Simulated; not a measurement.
# Atoms in YBrO

YBrO (space group P4/nmm, No. 129), with a = 3.804 Å and c = 8.429 Å. This is the relaxed structure, by PBEsol.

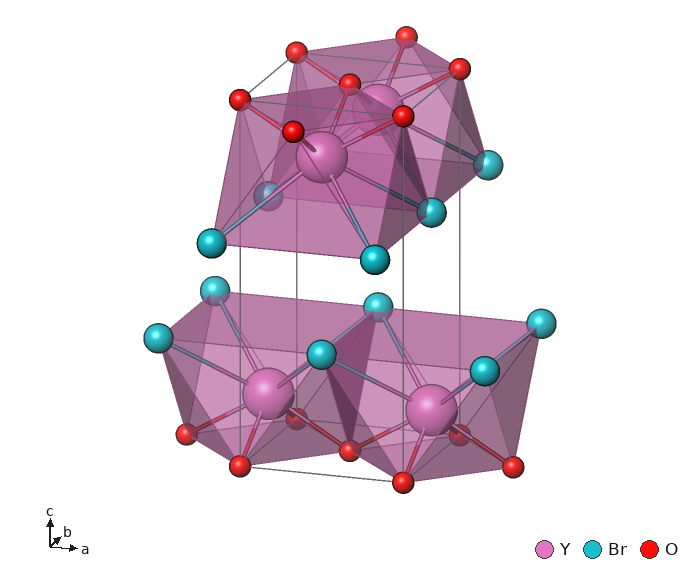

The Y atoms sit inside the shaded polyhedra. The frame is the conventional cell. Atoms beyond the cell are drawn where they complete the neighbours of those inside.

Each Y has four O and four Br neighbours, four at 2.21 Å and four at 3.15 Å, at the corners of a distorted square antiprism. Each Br is bound to four Y. Each O is bound to four Y. The bonds drawn link the atoms into layers; none run from one layer to the next.

The conventional cell holds 2 formula units in 122.0 Å³, which makes a density of 5.03 g/cm³. Whether YBrO takes this structure at room conditions isn't tested here.

Cost of the run (cell relaxation, PBEsol, YBrO, 6 atoms, k-mesh 7×7×3, cutoff 420 eV): 26 s of wall time on 1 thread of Arm Neoverse V2, shared host.
